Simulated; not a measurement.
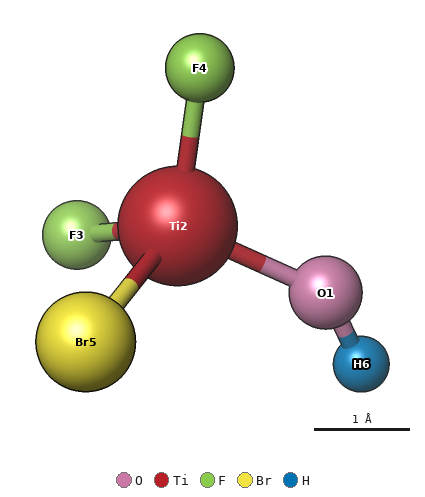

Figure 1. The starting structure (ball-and-stick view, seen at a tilt; atoms are numbered from 1 in the order of the input). Sticks mark near contacts.

## Molecular dynamics, with input and output: TiHBrOF$_{2}$

System: TiHBrOF$_{2}$, SMILES [OH][Ti]([F])([F])[Br].
Method: RKS revPBE/def2-SVP.

The geometry comes from this level: PBE0-D4/def2-TZVP. Figures and captions count atoms from 1; the log counts them from 0 in places.

### Input
```yaml
crystal:
  periodic: [false, false, false]
  atoms:
    - {symbol: O, position_ang: [-0.274853, -0.033230, 1.341133]}
    - {symbol: Ti, position_ang: [0.197462, -0.170824, -0.345387]}
    - {symbol: F, position_ang: [-1.109407, -0.878808, -1.258513]}
    - {symbol: F, position_ang: [1.622733, -1.170701, -0.453711]}
    - {symbol: Br, position_ang: [0.631199, 1.969144, -1.211131]}
    - {symbol: H, position_ang: [-1.024935, 0.220320, 1.881410]}
basis:
  gaussian: {orbitals: def2-SVP}
hamiltonian: {xc: {name: revPBE}}
md: {timestep: 0.5 fs, n_steps: 50, ensemble: nvt_langevin, temperature: 300, initial_velocities: maxwell_boltzmann, friction: 0.01, seed: 298}
```

Launch command:
```bash
dft run in.yaml --threads 4 --pin off --events-out ev --progress --plain --max-ram 10444MiB
```

### Log
```
Functional definition: revPBE
  name "revPBE"
  cite "Zhang & Yang, Phys. Rev. Lett. 80, 890 (1998) doi:10.1103/PhysRevLett.80.890"
  cite "Perdew, Burke & Ernzerhof, Phys. Rev. Lett. 77, 3865 (1996) doi:10.1103/PhysRevLett.77.3865"
  parameter kappa = 1.245
  parameter beta = 0.06672455060314922
  exchange = pbe_x(kappa = kappa, mu = beta*pi^2/3)
  correlation = pbe_c(beta = beta)
1222 factors; their error is unknown
mean field evaluation 1: about -100628.5837 eV, gradient 7.4e1 eV
mean field evaluation 2: about -100334.0104 eV, gradient 3.9e2 eV
mean field evaluation 4: about -100627.2467 eV, gradient 7.1e1 eV
mean field evaluation 8: about -100637.8922 eV, gradient 8.4e-1 eV
mean field evaluation 16: about -100637.8120 eV, gradient 2.7e-3 eV
mean field -100637.81197683 eV, -3698.3713753896 hartree, gradient 2.8e-5 eV, S^2 0.000000; 0 other end points of the search recorded, 0 dependent functions left out
the calculation of the forces begins
reference -100637.81210027 eV, -3698.3713799260 hartree; 42, 42 occupied and 68, 68 virtual orbitals, 1222 factors
md step     0: t =     0.00 fs  T =   250.0 K  F+E_penalty+E_count = -100637.81197683 eV  E_kin = 0.193890 eV  (30 SCF iters)
these checks for a lower state are left out or cut short: starts, cluster_reference, orbital_swaps, neighbouring_geometries, increment
1222 factors; their error is unknown
mean field -100637.80751370 eV, -3698.3712113726 hartree, gradient 1.4e-5 eV, S^2 0.000000; 0 other end points of the search recorded, 0 dependent functions left out
the calculation of the forces begins
reference -100637.80763713 eV, -3698.3712159086 hartree; 42, 42 occupied and 68, 68 virtual orbitals, 1222 factors
md step     1: t =     0.50 fs  T =   236.4 K  F+E_penalty+E_count = -100637.80751370 eV  E_kin = 0.183363 eV  (32 SCF iters)
[... from here on the SCF iterations and repeated set-up lines of each step are left out, up to the last step ...]
md step     2: t =     1.00 fs  T =   217.1 K  F+E_penalty+E_count = -100637.80194014 eV  E_kin = 0.168371 eV  (32 SCF iters)
md step     3: t =     1.50 fs  T =   208.7 K  F+E_penalty+E_count = -100637.79814504 eV  E_kin = 0.161839 eV  (32 SCF iters)
md step     4: t =     2.00 fs  T =   227.8 K  F+E_penalty+E_count = -100637.79855770 eV  E_kin = 0.176658 eV  (32 SCF iters)
md step     5: t =     2.50 fs  T =   229.9 K  F+E_penalty+E_count = -100637.80204411 eV  E_kin = 0.178276 eV  (32 SCF iters)
md step     6: t =     3.00 fs  T =   245.4 K  F+E_penalty+E_count = -100637.80631932 eV  E_kin = 0.190344 eV  (32 SCF iters)
md step     7: t =     3.50 fs  T =   247.8 K  F+E_penalty+E_count = -100637.80826374 eV  E_kin = 0.192216 eV  (32 SCF iters)
md step     8: t =     4.00 fs  T =   248.8 K  F+E_penalty+E_count = -100637.80442972 eV  E_kin = 0.192946 eV  (32 SCF iters)
md step     9: t =     4.50 fs  T =   251.6 K  F+E_penalty+E_count = -100637.79397792 eV  E_kin = 0.195161 eV  (32 SCF iters)
md step    10: t =     5.00 fs  T =   213.6 K  F+E_penalty+E_count = -100637.77918469 eV  E_kin = 0.165693 eV  (32 SCF iters)
md step    11: t =     5.50 fs  T =   209.6 K  F+E_penalty+E_count = -100637.76389970 eV  E_kin = 0.162596 eV  (32 SCF iters)
md step    12: t =     6.00 fs  T =   202.8 K  F+E_penalty+E_count = -100637.75187525 eV  E_kin = 0.157249 eV  (32 SCF iters)
md step    13: t =     6.50 fs  T =   192.0 K  F+E_penalty+E_count = -100637.74619038 eV  E_kin = 0.148902 eV  (32 SCF iters)
md step    14: t =     7.00 fs  T =   216.0 K  F+E_penalty+E_count = -100637.74609236 eV  E_kin = 0.167559 eV  (32 SCF iters)
md step    15: t =     7.50 fs  T =   228.9 K  F+E_penalty+E_count = -100637.74907699 eV  E_kin = 0.177561 eV  (32 SCF iters)
md step    16: t =     8.00 fs  T =   252.5 K  F+E_penalty+E_count = -100637.75228782 eV  E_kin = 0.195816 eV  (32 SCF iters)
md step    17: t =     8.50 fs  T =   237.7 K  F+E_penalty+E_count = -100637.75127642 eV  E_kin = 0.184320 eV  (32 SCF iters)
md step    18: t =     9.00 fs  T =   239.1 K  F+E_penalty+E_count = -100637.74231450 eV  E_kin = 0.185414 eV  (31 SCF iters)
md step    19: t =     9.50 fs  T =   231.2 K  F+E_penalty+E_count = -100637.72644828 eV  E_kin = 0.179312 eV  (32 SCF iters)
md step    20: t =    10.00 fs  T =   203.8 K  F+E_penalty+E_count = -100637.70955838 eV  E_kin = 0.158075 eV  (32 SCF iters)
md step    21: t =    10.50 fs  T =   180.3 K  F+E_penalty+E_count = -100637.69760042 eV  E_kin = 0.139849 eV  (33 SCF iters)
md step    22: t =    11.00 fs  T =   180.4 K  F+E_penalty+E_count = -100637.69378993 eV  E_kin = 0.139937 eV  (33 SCF iters)
md step    23: t =    11.50 fs  T =   186.6 K  F+E_penalty+E_count = -100637.69809691 eV  E_kin = 0.144730 eV  (33 SCF iters)
md step    24: t =    12.00 fs  T =   181.7 K  F+E_penalty+E_count = -100637.70553460 eV  E_kin = 0.140951 eV  (33 SCF iters)
md step    25: t =    12.50 fs  T =   164.9 K  F+E_penalty+E_count = -100637.71048627 eV  E_kin = 0.127899 eV  (33 SCF iters)
md step    26: t =    13.00 fs  T =   156.7 K  F+E_penalty+E_count = -100637.71079285 eV  E_kin = 0.121563 eV  (33 SCF iters)
md step    27: t =    13.50 fs  T =   159.3 K  F+E_penalty+E_count = -100637.70631911 eV  E_kin = 0.123563 eV  (33 SCF iters)
md step    28: t =    14.00 fs  T =   167.8 K  F+E_penalty+E_count = -100637.69822636 eV  E_kin = 0.130167 eV  (33 SCF iters)
md step    29: t =    14.50 fs  T =   146.3 K  F+E_penalty+E_count = -100637.69075333 eV  E_kin = 0.113485 eV  (33 SCF iters)
md step    30: t =    15.00 fs  T =   141.0 K  F+E_penalty+E_count = -100637.68838946 eV  E_kin = 0.109383 eV  (33 SCF iters)
md step    31: t =    15.50 fs  T =   144.2 K  F+E_penalty+E_count = -100637.69314821 eV  E_kin = 0.111816 eV  (33 SCF iters)
md step    32: t =    16.00 fs  T =   150.8 K  F+E_penalty+E_count = -100637.70287788 eV  E_kin = 0.116944 eV  (34 SCF iters)
md step    33: t =    16.50 fs  T =   168.2 K  F+E_penalty+E_count = -100637.71263609 eV  E_kin = 0.130474 eV  (34 SCF iters)
md step    34: t =    17.00 fs  T =   179.6 K  F+E_penalty+E_count = -100637.71944189 eV  E_kin = 0.139318 eV  (34 SCF iters)
md step    35: t =    17.50 fs  T =   208.7 K  F+E_penalty+E_count = -100637.72175494 eV  E_kin = 0.161895 eV  (34 SCF iters)
md step    36: t =    18.00 fs  T =   211.6 K  F+E_penalty+E_count = -100637.71919721 eV  E_kin = 0.164102 eV  (34 SCF iters)
md step    37: t =    18.50 fs  T =   208.9 K  F+E_penalty+E_count = -100637.71443501 eV  E_kin = 0.162046 eV  (31 SCF iters)
md step    38: t =    19.00 fs  T =   210.1 K  F+E_penalty+E_count = -100637.71175304 eV  E_kin = 0.162968 eV  (34 SCF iters)
md step    39: t =    19.50 fs  T =   197.2 K  F+E_penalty+E_count = -100637.71472067 eV  E_kin = 0.152925 eV  (34 SCF iters)
md step    40: t =    20.00 fs  T =   195.8 K  F+E_penalty+E_count = -100637.72451694 eV  E_kin = 0.151828 eV  (32 SCF iters)
md step    41: t =    20.50 fs  T =   229.8 K  F+E_penalty+E_count = -100637.73779206 eV  E_kin = 0.178232 eV  (33 SCF iters)
md step    42: t =    21.00 fs  T =   219.9 K  F+E_penalty+E_count = -100637.74894555 eV  E_kin = 0.170527 eV  (32 SCF iters)
md step    43: t =    21.50 fs  T =   213.9 K  F+E_penalty+E_count = -100637.75421041 eV  E_kin = 0.165885 eV  (32 SCF iters)
md step    44: t =    22.00 fs  T =   195.5 K  F+E_penalty+E_count = -100637.75333417 eV  E_kin = 0.151617 eV  (32 SCF iters)
md step    45: t =    22.50 fs  T =   197.9 K  F+E_penalty+E_count = -100637.74946667 eV  E_kin = 0.153522 eV  (34 SCF iters)
md step    46: t =    23.00 fs  T =   190.6 K  F+E_penalty+E_count = -100637.74547087 eV  E_kin = 0.147832 eV  (34 SCF iters)
md step    47: t =    23.50 fs  T =   194.3 K  F+E_penalty+E_count = -100637.74391784 eV  E_kin = 0.150695 eV  (34 SCF iters)
md step    48: t =    24.00 fs  T =   196.4 K  F+E_penalty+E_count = -100637.74654755 eV  E_kin = 0.152304 eV  (34 SCF iters)
md step    49: t =    24.50 fs  T =   200.5 K  F+E_penalty+E_count = -100637.75280384 eV  E_kin = 0.155501 eV  (34 SCF iters)
these checks for a lower state are left out or cut short: starts, cluster_reference, orbital_swaps, neighbouring_geometries, increment
1222 factors; their error is unknown
mean field -100637.76105905 eV, -3698.3695041958 hartree, gradient 1.5e-5 eV, S^2 0.000000; 0 other end points of the search recorded, 0 dependent functions left out
the calculation of the forces begins
reference -100637.76118111 eV, -3698.3695086813 hartree; 42, 42 occupied and 68, 68 virtual orbitals, 1222 factors
1222 factors; their error is unknown
mean field evaluation 416: about -100287.4918 eV, gradient 4.1e2 eV
mean field -100637.76105905 eV, -3698.3695041958 hartree, gradient 1.5e-5 eV, S^2 0.000000; 1 other end points of the search recorded, 0 dependent functions left out
the calculation of the forces begins
reference -100637.76118111 eV, -3698.3695086813 hartree; 42, 42 occupied and 68, 68 virtual orbitals, 1222 factors
md step    50: t =    25.00 fs  T =   220.7 K  F+E_penalty+E_count = -100637.76105905 eV  E_kin = 0.171147 eV  (31 SCF iters)
```

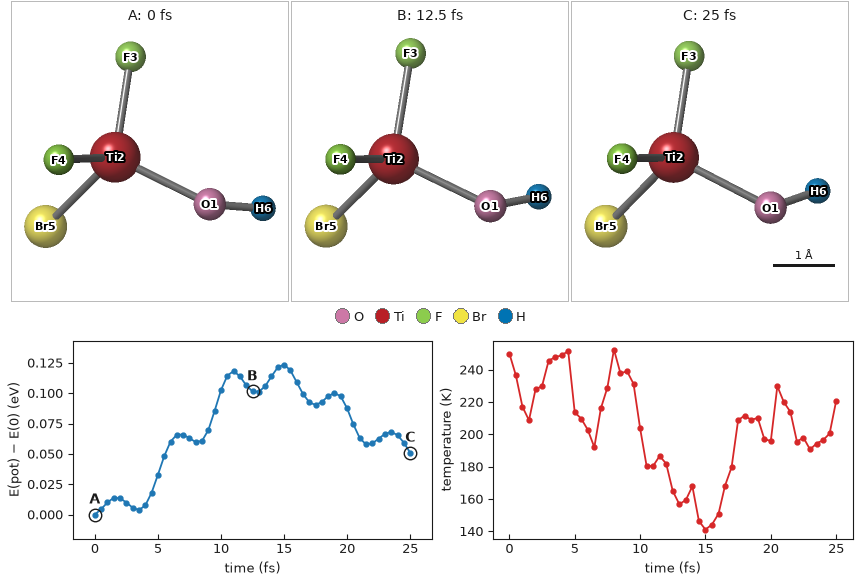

Figure 2. Frames of the molecular dynamics (ball-and-stick, seen at a tilt) above the curves, on which the letters mark them. The trajectory kept here has 51 frames over 25 fs. The temperature starts at 250 K, ranges from 141 to 252 K and averages 187 K over the second half. The potential energy ends 0.051 eV above its first value. After an unweighted best fit of the last frame on the first, the root-mean-square displacement is 0.12 Å, and H6 has moved furthest (0.21 Å).

```
Total energy: -100637.76118111 eV, -3698.3695086813 hartree
Atom 0 at    -0.136878    -0.006546     1.423824 Å, force    -1.141349     0.168787    -0.577514 eV/Å
Atom 1 at     0.215010    -0.167349    -0.357423 Å, force    -0.496983    -0.450533     0.813594 eV/Å
Atom 2 at    -1.170455    -0.853074    -1.209411 Å, force     0.187368     0.106153     0.220346 eV/Å
Atom 3 at     1.576789    -1.252214    -0.452909 Å, force     0.243021    -0.052918    -0.139689 eV/Å
Atom 4 at     0.613889     1.956945    -1.260211 Å, force     0.152051     0.418273    -0.192980 eV/Å
Atom 5 at    -1.086629     0.200091     1.673997 Å, force     1.055891    -0.189763    -0.123757 eV/Å
Dipole moment:    -0.323164     0.045943     0.232572 e Å
```

### Trajectory as extended XYZ (Å, eV, eV/Å), 15 of the 51 frames kept, from step=0 to step=50
```
6
Properties=species:S:1:pos:R:3:forces:R:3 step=0 time_fs=0.0 energy=-100637.81198 temperature=250.0
O    -0.2749   -0.0332    1.3411    0.4948  -0.1973   0.0409
Ti    0.1975   -0.1708   -0.3454    0.0205  -0.0173  -0.1033
F    -1.1094   -0.8788   -1.2585   -0.2754  -0.1718  -0.1798
F     1.6227   -1.1707   -0.4537    0.2894  -0.2326  -0.0104
Br    0.6312    1.9691   -1.2111    0.0814   0.4103  -0.1619
H    -1.0249    0.2203    1.8814   -0.6107   0.2087   0.4144
6
Properties=species:S:1:pos:R:3:forces:R:3 step=4 time_fs=2.0 energy=-100637.79856 temperature=227.8
O    -0.2659   -0.0334    1.3473    1.0709  -0.3567  -0.3636
Ti    0.2027   -0.1622   -0.3442   -0.3632  -0.4677  -0.3189
F    -1.1221   -0.8828   -1.2594    0.1388   0.0772   0.1155
F     1.6194   -1.1778   -0.4528    0.2308  -0.1502  -0.0088
Br    0.6295    1.9675   -1.2123    0.1085   0.5084  -0.1954
H    -1.0324    0.2139    1.8451   -1.1859   0.3891   0.7712
6
Properties=species:S:1:pos:R:3:forces:R:3 step=7 time_fs=3.5 energy=-100637.80826 temperature=247.8
O    -0.2580   -0.0327    1.3517    0.1552  -0.0477   0.2046
Ti    0.2064   -0.1557   -0.3441   -0.6213  -0.7882  -0.4352
F    -1.1322   -0.8858   -1.2597    0.4114   0.2431   0.3048
F     1.6175   -1.1821   -0.4530    0.1845  -0.0878  -0.0073
Br    0.6280    1.9666   -1.2138    0.1291   0.5898  -0.2255
H    -1.0600    0.2185    1.8320   -0.2589   0.0908   0.1584
6
Properties=species:S:1:pos:R:3:forces:R:3 step=11 time_fs=5.5 energy=-100637.76390 temperature=209.6
O    -0.2454   -0.0323    1.3573   -1.3245   0.4166   0.9872
Ti    0.2104   -0.1484   -0.3445   -0.9228  -1.1609  -0.5429
F    -1.1462   -0.8896   -1.2600    0.7237   0.4318   0.5166
F     1.6150   -1.1878   -0.4536    0.1284  -0.0120  -0.0091
Br    0.6253    1.9651   -1.2163    0.1541   0.6875  -0.2627
H    -1.0991    0.2269    1.8268    1.2411  -0.3630  -0.6890
6
Properties=species:S:1:pos:R:3:forces:R:3 step=14 time_fs=7.0 energy=-100637.74609 temperature=216.0
O    -0.2364   -0.0322    1.3631   -1.3182   0.4207   0.8481
Ti    0.2131   -0.1437   -0.3451   -1.0994  -1.4100  -0.5464
F    -1.1567   -0.8909   -1.2597    0.9206   0.5478   0.6453
F     1.6137   -1.1920   -0.4531    0.0772   0.0483  -0.0156
Br    0.6233    1.9638   -1.2182    0.1708   0.7514  -0.2874
H    -1.1017    0.2272    1.8111    1.2490  -0.3582  -0.6441
6
Properties=species:S:1:pos:R:3:forces:R:3 step=18 time_fs=9.0 energy=-100637.74231 temperature=239.1
O    -0.2256   -0.0305    1.3733    0.3842  -0.0711  -0.2419
Ti    0.2166   -0.1383   -0.3466   -1.2591  -1.7042  -0.4461
F    -1.1692   -0.8905   -1.2579    1.1275   0.6681   0.7768
F     1.6114   -1.1988   -0.4506    0.0011   0.1349  -0.0303
Br    0.6215    1.9618   -1.2206    0.1915   0.8246  -0.3175
H    -1.0732    0.2142    1.7652   -0.4451   0.1477   0.2590
6
Properties=species:S:1:pos:R:3:forces:R:3 step=21 time_fs=10.5 energy=-100637.69760 temperature=180.3
O    -0.2166   -0.0280    1.3833    1.5589  -0.3892  -0.9267
Ti    0.2191   -0.1354   -0.3479   -1.3503  -1.8535  -0.2957
F    -1.1761   -0.8892   -1.2561    1.2296   0.7270   0.8417
F     1.6092   -1.2044   -0.4489   -0.0373   0.1851  -0.0424
Br    0.6206    1.9607   -1.2223    0.2045   0.8630  -0.3360
H    -1.0599    0.2061    1.7341   -1.6054   0.4676   0.7591
6
Properties=species:S:1:pos:R:3:forces:R:3 step=25 time_fs=12.5 energy=-100637.71049 temperature=164.9
O    -0.2029   -0.0236    1.3948    0.3328  -0.0498  -0.5931
Ti    0.2207   -0.1340   -0.3499   -1.4343  -1.9183  -0.0827
F    -1.1824   -0.8870   -1.2524    1.2747   0.7533   0.8687
F     1.6042   -1.2120   -0.4471   -0.0417   0.2091  -0.0583
Br    0.6206    1.9594   -1.2254    0.2163   0.8879  -0.3532
H    -1.0848    0.2110    1.7201   -0.3478   0.1177   0.2186
6
Properties=species:S:1:pos:R:3:forces:R:3 step=29 time_fs=14.5 energy=-100637.69075 temperature=146.3
O    -0.1895   -0.0215    1.4039   -1.2413   0.3474  -0.1688
Ti    0.2214   -0.1357   -0.3521   -1.4751  -1.8187   0.1206
F    -1.1841   -0.8829   -1.2478    1.2217   0.7184   0.8339
F     1.5978   -1.2186   -0.4464    0.0204   0.1716  -0.0763
Br    0.6208    1.9583   -1.2293    0.2208   0.8757  -0.3546
H    -1.1176    0.2168    1.7182    1.2536  -0.2944  -0.3548
6
Properties=species:S:1:pos:R:3:forces:R:3 step=32 time_fs=16.0 energy=-100637.70288 temperature=150.8
O    -0.1818   -0.0176    1.4089   -1.0007   0.2712  -0.3774
Ti    0.2220   -0.1384   -0.3538   -1.4992  -1.6676   0.2521
F    -1.1844   -0.8794   -1.2441    1.1635   0.6778   0.7970
F     1.5923   -1.2230   -0.4467    0.1033   0.1099  -0.0902
Br    0.6200    1.9580   -1.2325    0.2196   0.8394  -0.3459
H    -1.1093    0.2203    1.7044    1.0136  -0.2307  -0.2356
6
Properties=species:S:1:pos:R:3:forces:R:3 step=36 time_fs=18.0 energy=-100637.71920 temperature=211.6
O    -0.1715   -0.0138    1.4149    0.7323  -0.1916  -1.0599
Ti    0.2219   -0.1435   -0.3553   -1.4539  -1.4094   0.3970
F    -1.1836   -0.8733   -1.2385    1.0438   0.5971   0.7275
F     1.5850   -1.2286   -0.4469    0.2159   0.0187  -0.1122
Br    0.6188    1.9576   -1.2371    0.2124   0.7643  -0.3215
H    -1.0676    0.2097    1.6827   -0.7504   0.2210   0.3690
6
Properties=species:S:1:pos:R:3:forces:R:3 step=39 time_fs=19.5 energy=-100637.71472 temperature=197.2
O    -0.1627   -0.0126    1.4183    1.4147  -0.3673  -1.3021
Ti    0.2207   -0.1483   -0.3559   -1.3455  -1.1816   0.4841
F    -1.1819   -0.8681   -1.2328    0.9009   0.5093   0.6447
F     1.5797   -1.2333   -0.4487    0.2861  -0.0432  -0.1253
Br    0.6180    1.9572   -1.2415    0.2026   0.6942  -0.2958
H    -1.0502    0.2013    1.6747   -1.4588   0.3886   0.5945
6
Properties=species:S:1:pos:R:3:forces:R:3 step=43 time_fs=21.5 energy=-100637.75421 temperature=213.9
O    -0.1511   -0.0109    1.4214   -0.2500   0.0106  -0.8045
Ti    0.2191   -0.1550   -0.3561   -1.1226  -0.8989   0.5935
F    -1.1790   -0.8611   -1.2239    0.6726   0.3736   0.5083
F     1.5764   -1.2405   -0.4513    0.3142  -0.0786  -0.1331
Br    0.6166    1.9569   -1.2478    0.1876   0.6001  -0.2609
H    -1.0753    0.2003    1.6786    0.1980  -0.0068   0.0967
6
Properties=species:S:1:pos:R:3:forces:R:3 step=46 time_fs=23.0 energy=-100637.74547 temperature=190.6
O    -0.1438   -0.0094    1.4228   -1.3034   0.2267  -0.4981
Ti    0.2171   -0.1602   -0.3564   -0.8927  -0.6905   0.6795
F    -1.1759   -0.8569   -1.2176    0.4710   0.2602   0.3885
F     1.5754   -1.2451   -0.4529    0.3075  -0.0856  -0.1363
Br    0.6153    1.9571   -1.2527    0.1736   0.5250  -0.2329
H    -1.0960    0.2008    1.6806    1.2440  -0.2359  -0.2008
6
Properties=species:S:1:pos:R:3:forces:R:3 step=50 time_fs=25.0 energy=-100637.76106 temperature=220.7
O    -0.1369   -0.0065    1.4238   -1.1413   0.1688  -0.5775
Ti    0.2150   -0.1673   -0.3574   -0.4970  -0.4505   0.8136
F    -1.1705   -0.8531   -1.2094    0.1874   0.1062   0.2203
F     1.5768   -1.2522   -0.4529    0.2430  -0.0529  -0.1397
Br    0.6139    1.9569   -1.2602    0.1521   0.4183  -0.1930
H    -1.0866    0.2001    1.6740    1.0559  -0.1898  -0.1238
```

### Results in brief

| quantity | value |
| --- | --- |
| outcome | finished |
| mean temperature over the second half | 187 K |
| trajectory | 50 steps, 25 fs |
| ensemble | nvt_langevin |
| temperature in the input | 300 K |
| time step | 0.5 fs |
| potential energy (last step) | −100637.7612 eV |
| SCF solution under orbital rotations (last step) | stable |
| largest force (length of the vector) (last step) | 1.290 eV/Å |
| dipole moment (last step) | 1.93 D |
| hardware | 4 threads of Intel Xeon, 15 GiB of memory available, shared host |
| wall time | 50 s (CPU time 3 min) |
| peak memory | 0.21 GiB |

So short a trajectory is not equilibrated. The logged temperature at the start can lie below the typed one, since it is counted over all degrees of freedom. The temperature stays far from the 300 K of the thermostat over the second half: the run isn't equilibrated.
